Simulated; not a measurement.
# MnPd: parallel and opposed starts

Aim: find out whether MnPd carries moments, and which collinear order costs least.

Main program and level: unnamed code; PBEsol; plane-wave spin-polarised DFT, collinear, PAW, self-consistent single point; PAW set soft_1.

## (1) The starting structure

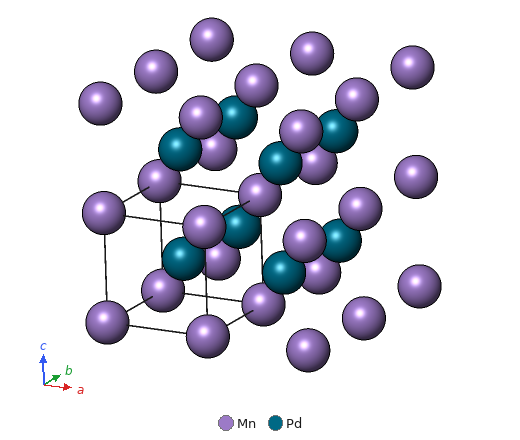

The cell as given, slightly off an axis (manganese light purple, palladium blue). 2×2×2 cells are drawn. Some periodic images of atoms are drawn too.

As a file:

```cif
data_structure
_symmetry_space_group_name_H-M 'Pm-3m'
_symmetry_Int_Tables_number 221
_cell_length_a 3.1101
_cell_length_b 3.1101
_cell_length_c 3.1101
_cell_angle_alpha 90.000
_cell_angle_beta 90.000
_cell_angle_gamma 90.000
_cell_volume 30.08
loop_
_atom_site_label
_atom_site_type_symbol
_atom_site_symmetry_multiplicity
_atom_site_Wyckoff_symbol
_atom_site_fract_x
_atom_site_fract_y
_atom_site_fract_z
_atom_site_occupancy
Mn1 Mn 1 a 0.00000 0.00000 0.00000 1
Pd1 Pd 1 b 0.50000 0.50000 0.50000 1
```

## (2) Run 1 (ferro +)

The first start has every moment pointing the same way.

input.yaml reads:

```yaml
crystal:
  lattice:
    - [3.11012508, 0.0, 0.0]
    - [0.0, 3.11012508, 0.0]
    - [0.0, 0.0, 3.11012508]
  atoms:
    - { symbol: Mn, position: [0.0, 0.0, 0.0], spin: 3.5 }
    - { symbol: Pd, position: [0.5, 0.5, 0.5] }
magnetization:
  spin_polarized: true
kpoints:
  mp_grid: { grid: [12, 12, 12] }
hamiltonian:
  xc: pbesol
  pseudopotentials: { kind: paw, paw: { folder: soft_1 }, xc_functional: pbe }
scf:
  occupations: { method: fermi_dirac, width: 0.1 }
  lower_state_search: "off"
checkpoint:
  write: ground.run
  compress: false
  write_wavefunctions: false
  write_every: 100000
```

Command:

```console
dft run input.yaml --threads 4 --pin off --max-ram 8192MiB --backend cpu --events-out ev --progress --plain --runs-dir out
```

Numbers of over 12 decimals in the logs are rounded to 6 here.

Log:

```text
Engine: dft, aarch64-unknown-linux-gnu
Pseudopotentials: kind: paw
Pseudopotential: Mn, paw, valence charge 15, recommended cutoff 420 eV (normal), soft_1/Mn.paw
Pseudopotential: Pd, paw, valence charge 18, recommended cutoff 420 eV (normal), soft_1/Pd.paw
Functional definition: PBEsol
  exchange = pbesol_x
  correlation = pbesol_c
Crystal: 2 atoms, lattice volume = 30.084 Å³
Basis set: ecut = 420 eV, 619 PW (Γ)
Bands: 23, of which v1, the nominal top of the filled ones, is band 17 counted from 1 (16 counted from 0)
Symmetry: 48 space group operations
Space group: Pm-3m (ITA 221), of the structure as read, at distance tolerance 3.1e-5 Å
Magnetic group: BNS 221.92 (UNI 1594), of the structure as read, at distance tolerance 3.1e-5 Å
k-points: 84 of 1728
Non-local potential: Mn, projectors of the file, l = 0: 3, l = 1: 2, l = 2: 3, l = 3: 1
Non-local potential: Pd, projectors of the file, l = 0: 2, l = 1: 2, l = 2: 2, l = 3: 1
PAW form: soft (Blöchl's): semilocal exchange-correlation on the pseudo side does not see the compensation charge
PAW frozen core: Mn, regenerated for the run's functional, and the local potential with it (the file was generated under x = pbe(κ = 0.804, μ = 0.219515), c = pbe(β = 0.066725))
PAW frozen core: Pd, regenerated for the run's functional, and the local potential with it (the file was generated under x = pbe(κ = 0.804, μ = 0.219515), c = pbe(β = 0.066725))
PAW one-centre angular grid: Mn, 590 points (default); XC on 64 Gauss nodes
PAW one-centre angular grid: Pd, 590 points (default); XC on 64 Gauss nodes
Initial density: superposition of atomic densities (chi_scale 0.1, normalization cell)
Starting moments: Σ|m| = 3.5 μB on 1 of 2 sites
Initial wavefunctions: pseudopotential atomic-orbital guess
Functional: x = pbesol(κ = 0.804, μ = 0.123457), c = pbesol(β = 0.046)
SCF iter   1: F=—  HF=-10782.286577 eV  |F-HF|=—  |Δ(HF+E_count)|=         —  Δρ=3.30e-1 (↑1.88e-1 ↓3.30e-1)  dr2=1.10e2  dr2_m=2.61e0  M=1.989 μB ∫|m|=2.030 μB  β_m=0.30  ethr=3.10e-3  ⟨swp⟩=4.7  Hψ=14431  notcnv=0
preconditioner: auto → none  [metal: Δε(μ)=0.002 eV  Ē_g=8.215 eV  σ=0.100 eV  W_gap=0.01  n_scr=6 (ndim 8)  ℏωp=27.9 eV  f_vac=0.000  D(μ)=4.45/eV (n_scr^D=80)  sad-step TF]
SCF iter   2: F=—  HF=-10778.078256 eV  |F-HF|=—  |Δ(HF+E_count)|=    4.21e0  Δρ=1.65e-1 (↑1.65e-1 ↓1.09e-1)  dr2=1.95e1  dr2_m=2.43e-1  M=3.359 μB ∫|m|=3.384 μB  β_m=0.30  ethr=3.10e-3  ⟨swp⟩=3.1  Hψ=9832  notcnv=0  defer=25
SCF iter   3: F=—  HF=-10775.517832 eV  |F-HF|=—  |Δ(HF+E_count)|=    2.56e0  Δρ=6.27e-2 (↑4.56e-2 ↓6.27e-2)  dr2=9.07e-1  dr2_m=5.67e-1  M=4.242 μB ∫|m|=4.260 μB  β_m=0.30  ethr=3.10e-3  ⟨swp⟩=3.0  Hψ=9330  notcnv=0  defer=38
SCF iter   4: F=—  HF=-10775.483851 eV  |F-HF|=—  |Δ(HF+E_count)|=   3.40e-2  Δρ=4.39e-2 (↑3.42e-2 ↓4.39e-2)  dr2=1.48e-1  dr2_m=3.77e-1  M=4.315 μB ∫|m|=4.339 μB  β_m=0.30  ethr=2.75e-3  ⟨swp⟩=2.0  Hψ=5920  notcnv=0  defer=34
Mixer restart at iter 4: flushing history
spin-set hold released at iteration 4 (the charge has settled, or the pull on large starting moments outlasts its swing): the magnetisation degrees of freedom join the quasi-Newton model from the next iteration; the mixer history was flushed
SCF iter   5: F=—  HF=-10775.543718 eV  |F-HF|=—  |Δ(HF+E_count)|=   5.99e-2  Δρ=3.78e-2 (↑3.78e-2 ↓2.52e-2)  dr2=2.56e-1  dr2_m=2.38e-1  M=4.343 μB ∫|m|=4.374 μB  β_m=0.40  ethr=4.48e-4  ⟨swp⟩=2.3  Hψ=6655  notcnv=0  defer=30
SCF iter   6: F=—  HF=-10775.672643 eV  |F-HF|=—  |Δ(HF+E_count)|=   1.29e-1  Δρ=4.06e-2 (↑1.86e-2 ↓4.06e-2)  dr2=9.76e-1  dr2_m=8.98e-2  M=4.368 μB ∫|m|=4.399 μB  β_m=0.13  ethr=4.48e-4  ⟨swp⟩=2.4  Hψ=7459  notcnv=0  defer=30
SCF iter   7: F=—  HF=-10775.569774 eV  |F-HF|=—  |Δ(HF+E_count)|=   1.03e-1  Δρ=1.77e-2 (↑1.42e-2 ↓1.77e-2)  dr2=1.70e-2  dr2_m=6.79e-2  M=4.415 μB ∫|m|=4.453 μB  β_m=0.25  ethr=4.48e-4  ⟨swp⟩=2.4  Hψ=6685  notcnv=0  defer=31
SCF iter   8: F=—  HF=-10775.588951 eV  |F-HF|=—  |Δ(HF+E_count)|=   1.92e-2  Δρ=9.27e-3 (↑4.06e-3 ↓9.27e-3)  dr2=2.61e-2  dr2_m=1.04e-2  M=4.444 μB ∫|m|=4.487 μB  β_m=0.84  ethr=5.15e-5  ⟨swp⟩=2.5  Hψ=7819  notcnv=0  defer=30
SCF iter   9: F=—  HF=-10775.588455 eV  |F-HF|=—  |Δ(HF+E_count)|=   4.96e-4  Δρ=1.76e-3 (↑1.76e-3 ↓1.46e-3)  dr2=2.48e-3  dr2_m=9.15e-5  M=4.460 μB ∫|m|=4.509 μB  β_m=0.77  ethr=5.15e-5  ⟨swp⟩=1.6  Hψ=4657  notcnv=0  defer=30
SCF iter  10: F=—  HF=-10775.588332 eV  |F-HF|=—  |Δ(HF+E_count)|=   1.22e-4  Δρ=1.29e-3 (↑1.29e-3 ↓1.17e-3)  dr2=1.20e-3  dr2_m=7.13e-5  M=4.459 μB ∫|m|=4.508 μB  β_m=0.58  ethr=7.52e-6  ⟨swp⟩=2.0  Hψ=6327  notcnv=0  defer=30
SCF iter  11: F=—  HF=-10775.588013 eV  |F-HF|=—  |Δ(HF+E_count)|=   3.20e-4  Δρ=3.94e-4 (↑1.99e-4 ↓3.94e-4)  dr2=5.61e-5  dr2_m=1.80e-5  M=4.460 μB ∫|m|=4.509 μB  β_m=0.79  ethr=3.63e-6  ⟨swp⟩=2.3  Hψ=5470  notcnv=0  defer=30
SCF iter  12: F=—  HF=-10775.588018 eV  |F-HF|=—  |Δ(HF+E_count)|=   5.53e-6  Δρ=9.50e-5 (↑9.50e-5 ↓6.61e-5)  dr2=6.53e-6  dr2_m=5.65e-7  M=4.459 μB ∫|m|=4.509 μB  β_m=0.90  ethr=1.70e-7  ⟨swp⟩=1.6  Hψ=4918  notcnv=0  defer=30
SCF iter  13: F=-10775.588018 eV  HF=-10775.588018 eV  |F-HF|=4.55e-10  |Δ(HF+E_count)|=   4.65e-7  Δρ=4.47e-6 (↑4.47e-6 ↓3.20e-6)  dr2=1.27e-9  dr2_m=3.43e-9  M=4.459 μB ∫|m|=4.509 μB  ethr=3.03e-10  ⟨swp⟩=2.0  Hψ=10160  notcnv=0
SCF 1 converged in 13 iterations: F = -10775.588018 eV  dr2 = 1.27e-9
  greatest PAW one-centre occupation: 1.000 electrons in one spin orbital (limit 2), on the Mn atom at site 0 (counted from 0), in its partial waves of l = 0
SCF converged after 13 iterations
Magnetization: 4.4590 μB (18.7295 up, 14.2705 down)
Absolute magnetization: 4.5091 μB (∫|ρ↑−ρ↓|, with the PAW one-centre terms)
Spin contamination: 0.0807 ħ² per cell (⟨S²⟩ above its minimum at these occupations)
Per-site moments (μB) at R_I (Å): [(3.927068, 1.111047), (0.371660, 1.111047)]
Free energy (F): -10775.588018 eV
Harris-Foulkes:  -10775.588018 eV  (|F-HF|=4.55e-10)
Internal energy: -10775.555429 eV  (E = F + TS)
E sigma→0 (E₀):  -10775.571724 eV
Entropy (-TS):   -0.032588 eV (-16.294 meV/atom)
Fermi energy:    16.975452 eV
--- Per-component energies (eV) ---
  E_band       = -407.801624
  E_kinetic    = 762.022577
  E_local      = -4035.769291  (includes V_loc(G=0)·N_el)
  E_nonlocal   = 835.491653
  E_hartree    = 1559.858685
  E_xc         = -244.606065
  E_vxc        = -311.935301  (∫ρ·V_xc dr)
  E_paw        = -5044.579424  (= ΣΔE_a)
  E_vpaw       = -777.329626  (= ΣTr[D̂ρ^β])
  E_aug_tail   = 0.000314  (compensation charges beyond the density's cutoff)
  E_ewald      = -4608.446054
  E_core_change = 0.472176  (= ΣΔE_core)
  E_smearing   = -0.032588  (= −TS)
  E_closure    = 0.000000  (closes the sum)
  Σ components = -10775.588018   (vs F -10775.588018, Δ=0.00e0)
```

Wall time 2.3 s (4 threads of Arm Neoverse V2, shared host); peak memory 0.33 GiB.

Site moment by atom:

```csv
atom,site moment (μB)
Mn1,3.93
Pd2,0.37
```

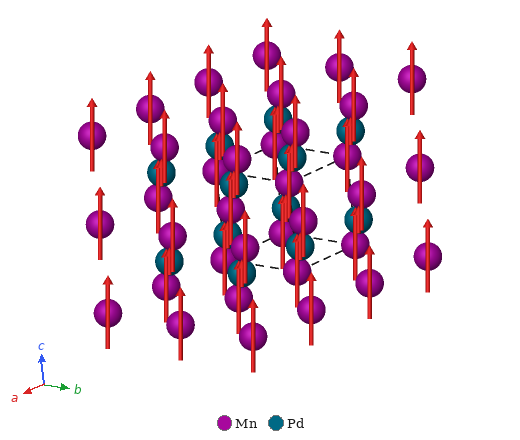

Site moment as arrows, the longest 3.93 μB. Up and down stand for the sign. Arrows give size and sign along the axis of quantisation, drawn up and down the page. Each arrow also spans its atom, so small moments look longer than they are. 3×2×2 cells are drawn. Some periodic images of atoms are drawn too.

The run ends ferromagnetic, with moments up to 3.93 μB.

## (3) Order 2, typed as antiferro q=(1/2,1/2,1/2) +−

Wavevectors q are in fractions of the reciprocal vectors of the first cell as typed.

Opposed moments come next; the k mesh has the same density, so that energies compare.

This order needs a doubled cell of 4 atoms.

input.yaml, the sections that differ from step 2:

```yaml
crystal:
  lattice:
    - [6.22025016, 0.0, 0.0]
    - [3.11012508, 3.11012508, 0.0]
    - [3.11012508, 0.0, 3.11012508]
  atoms:
    - { symbol: Mn, position: [0.0, 0.0, 0.0], spin: 3.5 }
    - { symbol: Mn, position: [0.5, 0.0, 0.0], spin: -3.5 }
    - { symbol: Pd, position: [0.75, 0.5, 0.5] }
    - { symbol: Pd, position: [0.25, 0.5, 0.5] }
kpoints:
  mp_grid: { grid: [6, 12, 12] }
# magnetization, hamiltonian, scf, checkpoint: as in step 2
```

Log:

```text
[...]
Crystal: 4 atoms, lattice volume = 60.168 Å³
Basis set: ecut = 420 eV, 1243 PW (Γ)
Bands: 44, of which v1, the nominal top of the filled ones, is band 33 counted from 1 (32 counted from 0)
[... 1 set-up line as in the run before ...]
[...]
k-points: 44 of 864
[...]
Starting moments: Σ|m| = 7 μB on 2 of 4 sites
Starting magnetic order: antiferromagnet; a translation exchanges its spin sublattices: spin-degenerate at every k-point
[...]
the translation (0.5, 0, 0) carries every atom to within crystal.symmetry.tolerance of an atom of its element with the starting moment reversed, but both spin channels are solved: the dense FFT box has an odd point count along it
SCF iter   1: F=—  HF=-21564.612195 eV  |F-HF|=—  |Δ(HF+E_count)|=         —  Δρ=2.65e-1 (↑2.65e-1 ↓2.65e-1)  dr2=2.16e2  dr2_m=4.46e0  M=0.000 μB ∫|m|=3.893 μB  β_m=0.30  ethr=3.10e-3  ⟨swp⟩=5.1  Hψ=11984  notcnv=0  defer=23
[...]
spin=Collinear: Kerker preconditioning applied to the charge; magnetization (m = ρ↑ − ρ↓) channel mixes plain (no charge-response kernel on spin).
SCF iter   2: F=—  HF=-21556.462602 eV  |F-HF|=—  |Δ(HF+E_count)|=    8.15e0  Δρ=1.39e-1 (↑1.39e-1 ↓1.39e-1)  dr2=3.80e1  dr2_m=4.80e-1  M=0.000 μB ∫|m|=6.546 μB  β_m=0.30  ethr=3.10e-3  ⟨swp⟩=3.7  Hψ=9662  notcnv=0  defer=94
[...]
SCF iter  13: F=-21551.307615 eV  HF=-21551.307615 eV  |F-HF|=5.60e-10  |Δ(HF+E_count)|=   6.27e-8  Δρ=2.13e-6 (↑2.13e-6 ↓2.11e-6)  dr2=4.27e-9  dr2_m=3.43e-10  M=-0.000 μB ∫|m|=8.222 μB  ethr=1.52e-10  ⟨swp⟩=1.0  Hψ=8184  notcnv=0
SCF 1 converged in 13 iterations: F = -21551.307615 eV  dr2 = 4.27e-9
[...]
SCF converged after 13 iterations
Magnetization: -0.0000 μB (33.0000 up, 33.0000 down)
Absolute magnetization: 8.2518 μB (∫|ρ↑−ρ↓|, with the PAW one-centre terms)
[...]
Per-site moments (μB) at R_I (Å): [(3.869619, 1.111047), (-3.869619, 1.111047), (2.2720983468187617e-7, 1.111047), (2.272098347037375e-7, 1.111047)]
Free energy (F): -21551.307615 eV
[...]
Internal energy: -21551.224143 eV  (E = F + TS)
E sigma→0 (E₀):  -21551.265879 eV
Entropy (-TS):   -0.083472 eV (-20.868 meV/atom)
Fermi energy:    16.959971 eV
[...]
```

It took 4 s on 4 threads; peak memory 0.46 GiB; 15 s of CPU time.

Site moment by atom:

| atom | site moment (μB) |
| --- | --- |
| Mn1 | 3.87 |
| Mn2 | -3.87 |
| Pd3 | 0.00 |
| Pd4 | 0.00 |

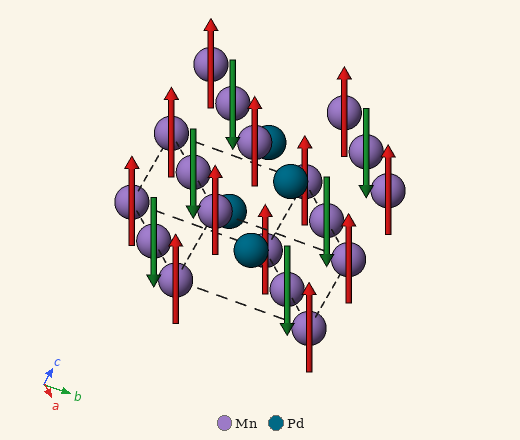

Site moment as arrows, the longest 3.87 μB. Up and down stand for the sign. Arrows give size and sign along the axis of quantisation, drawn up and down the page. The two directions have two colours. 1×1×2 cells are drawn. Some periodic images of atoms are drawn too.

The run ends antiferromagnetic, with moments up to 3.87 μB, 32.9 meV an atom below the first run in free energy.

## (4) Start 3: antiferro q=(0,0,1/2) +−

The density is converged from the given moments; the state reached depends on that start.

The cell is doubled to 4 atoms to hold this order.

This run holds the same structure in another cell (a 6.220 → 3.110 Å, b 4.398 → 3.110 Å, c 4.398 → 6.220 Å, α 60.0 → 90.0°, β 45.0 → 90.0°, γ 45.0 → 90.0°).

input.yaml, the sections that differ from step 3:

```yaml
crystal:
  lattice:
    - [3.11012508, 0.0, 0.0]
    - [0.0, 3.11012508, 0.0]
    - [0.0, 0.0, 6.22025016]
  atoms:
    - { symbol: Mn, position: [0.0, 0.0, 0.0], spin: 3.5 }
    - { symbol: Mn, position: [0.0, 0.0, 0.5], spin: -3.5 }
    - { symbol: Pd, position: [0.5, 0.5, 0.25] }
    - { symbol: Pd, position: [0.5, 0.5, 0.75] }
kpoints:
  mp_grid: { grid: [12, 12, 6] }
# magnetization, hamiltonian, scf, checkpoint: as in step 3
```

Log:

```text
[...]
Crystal: 4 atoms, lattice volume = 60.168 Å³
Basis set: ecut = 420 eV, 1205 PW (Γ)
Bands: 44, of which v1, the nominal top of the filled ones, is band 33 counted from 1 (32 counted from 0)
Symmetry: 16 space group operations
[...]
k-points: 112 of 864
[...]
Starting moments: Σ|m| = 7 μB on 2 of 4 sites
[...]
Absolute magnetization: 8.3321 μB (∫|ρ↑−ρ↓|, with the PAW one-centre terms)
[...]
Per-site moments (μB) at R_I (Å): [(3.876128, 1.111047), (-3.876125, 1.111047), (-5.884348273011703e-7, 1.111047), (-5.884348269514871e-7, 1.111047)]
Free energy (F): -21551.223447 eV
[...]
Internal energy: -21551.144778 eV  (E = F + TS)
E sigma→0 (E₀):  -21551.184112 eV
Entropy (-TS):   -0.078669 eV (-19.667 meV/atom)
Fermi energy:    16.861427 eV
[...]
[key lines of the parts left out:]
SCF converged after 13 iterations
Magnetization: 0.0000 μB (33.0000 up, 33.0000 down)
```

The job ended after 9.1 s (4 threads; peak memory 0.63 GiB).

Site moment by atom:

```csv
atom,site moment (μB)
Mn1,3.88
Mn2,-3.88
Pd3,0.00
Pd4,0.00
```

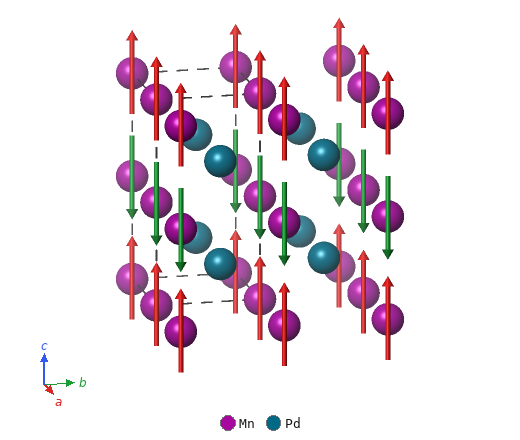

Site moment as arrows, the longest 3.88 μB. Up and down stand for the sign. Arrows give size and sign along the axis of quantisation, drawn up and down the page. The two directions have two colours. 2×2×1 cells are drawn. Some periodic images of atoms are drawn too.

The run ends antiferromagnetic, with moments up to 3.88 μB, 11.9 meV an atom below the first run in free energy.

## (5) Order 4, typed as antiferro q=(0,1/2,1/2) +−

The density is converged from the given moments; the state reached depends on that start.

This order needs a doubled cell of 4 atoms.

This run holds the same structure in another cell (b 3.110 → 6.220 Å, c 6.220 → 4.398 Å, α 90.0 → 45.0°).

input.yaml, the sections that differ from step 4:

```yaml
crystal:
  lattice:
    - [3.11012508, 0.0, 0.0]
    - [0.0, 6.22025016, 0.0]
    - [0.0, 3.11012508, 3.11012508]
  atoms:
    - { symbol: Mn, position: [0.0, 0.0, 0.0], spin: 3.5 }
    - { symbol: Mn, position: [0.0, 0.5, 0.0], spin: -3.5 }
    - { symbol: Pd, position: [0.5, 0.0, 0.5] }
    - { symbol: Pd, position: [0.5, 0.5, 0.5] }
kpoints:
  mp_grid: { grid: [12, 6, 12] }
# magnetization, hamiltonian, scf, checkpoint: as in step 4
```

Log:

```text
[...]
Crystal: 4 atoms, lattice volume = 60.168 Å³
Basis set: ecut = 420 eV, 1195 PW (Γ)
Bands: 44, of which v1, the nominal top of the filled ones, is band 33 counted from 1 (32 counted from 0)
[... 1 set-up line as in the run before ...]
[...]
k-points: 112 of 864
[...]
Starting moments: Σ|m| = 7 μB on 2 of 4 sites
[...]
Absolute magnetization: 8.4177 μB (∫|ρ↑−ρ↓|, with the PAW one-centre terms)
[...]
Per-site moments (μB) at R_I (Å): [(3.908249, 1.111047), (-3.908249, 1.111047), (1.478763565874952e-7, 1.111047), (1.478763556524372e-7, 1.111047)]
Free energy (F): -21551.256563 eV
[...]
Internal energy: -21551.191948 eV  (E = F + TS)
E sigma→0 (E₀):  -21551.224255 eV
Entropy (-TS):   -0.064615 eV (-16.154 meV/atom)
Fermi energy:    17.036167 eV
[...]
[key lines of the parts left out:]
SCF converged after 13 iterations
Magnetization: 0.0000 μB (33.0000 up, 33.0000 down)
```

Elapsed: 9.2 s, on 4 threads; peak memory 0.64 GiB.

The run ends antiferromagnetic, with moments up to 3.91 μB, 20.1 meV an atom below the first run in free energy.

## (6) Ranking

Lowest of the starts tried; no proof of the ground state. Ranking, by row:

```csv
typed order,final state,order kept,energy over the lowest (meV an atom),energy (meV a magnetic atom),largest moment (μB),net moment (μB a cell),atoms
"antiferro q=(1/2,1/2,1/2) +-",antiferromagnetic,yes,0,0,3.87,0,4
"antiferro q=(0,1/2,1/2) +-",antiferromagnetic,yes,12.76,25.53,3.908,0,4
"antiferro q=(0,0,1/2) +-",antiferromagnetic,yes,21.04,42.08,3.876,0,4
ferro +,ferromagnetic,yes,32.9,65.79,3.927,4.459,2
```

## (7) Check by the couplings

Couplings from a run on the lowest state (constrained moments), the nearest shells, then any above a tenth of the largest J:

```
 pair  distance (Å)  mean J (meV)  range within the shell (meV)
Mn–Mn          3.11         -3.76                             0
Mn–Mn          4.40        -0.696                             0
Mn–Mn          5.39         0.405                             0
Mn–Mn          6.22        -0.316                             0
Mn–Mn          6.95        -0.310                             0
Mn–Mn          7.62         0.438                             0
Mn–Mn          8.80         0.667                             0
Mn–Mn          9.33        -0.489                          0.88
```

With E = −Σ J e·e over ordered pairs, summed pair by pair out to 10.77 Å, the orders cost (meV a magnetic atom):

```
                 typed order  self-consistent  from the couplings
antiferro q=(1/2,1/2,1/2) +-              0.0                 0.0
  antiferro q=(0,1/2,1/2) +-             25.5                 5.8
    antiferro q=(0,0,1/2) +-             42.1                53.5
                     ferro +             65.8                71.3
```

## (8) Results

| Quantity | Value |
| --- | --- |
| lowest state found | antiferromagnetic (typed antiferro q=(1/2,1/2,1/2) +−) |
| largest site moment in that state | 3.87 μB |
| net moment a cell in that state | 0 μB |
| next state | antiferromagnetic, 25.5 meV a magnetic atom higher |

Of the runs that finished, the antiferromagnetic state from the start «antiferro q=(1/2,1/2,1/2) +−» lies lowest, with moments up to 3.87 μB, 26 meV a magnetic atom below the next, another antiferromagnetic state. The moments on Mn change by no more than 2 % between the orders, so they keep their size. A coupling run on the lowest state with moments reads a negative rotation (-6.4 meV a cell at q = (0.00, 0.00, -0.50) of its cell, a point of a coarse mesh), so another order, collinear or not, may lie lower; for orders in the ranking the self-consistent energies outweigh this reading. The couplings rank the orders as the self-consistent runs do; the largest miss is 19.7 meV, on an order at 25.5 meV. These are free energies at a smearing of 0.1 eV; extrapolated to zero width the step to the next state is 20.8 meV a magnetic atom.

What this leaves open: Only free energies at a smearing of 0.1 eV are compared; with states at the Fermi level the differences shift at zero width. Only 4 distinct collinear end states were compared; further patterns, canted and longer-period orders are not in the ranking. The cell is a computed entry of a database, at its computed volume; whether it is the phase that this substance takes at low temperature was not checked, so the results belong to this structure alone. The program's own search for lower states was off in the run that this rests on.

[Logs and program files are shortened in this print: banners, set-up blocks, solver, clock and traceback lines can be left out without a mark of their own.]

[Logs are printed without paths, hosts, clocks, repeated set-up lines and the standing remarks that a program may print on its own settings, such as how far it seeks lower states.]

[Hosts, paths, dates, database ids (printed as entryN), source tags and the programs' standing remarks are cut or masked in the printed files.]

[Where a cell is said to come from a database of computed structures, the database is the Materials Project.]
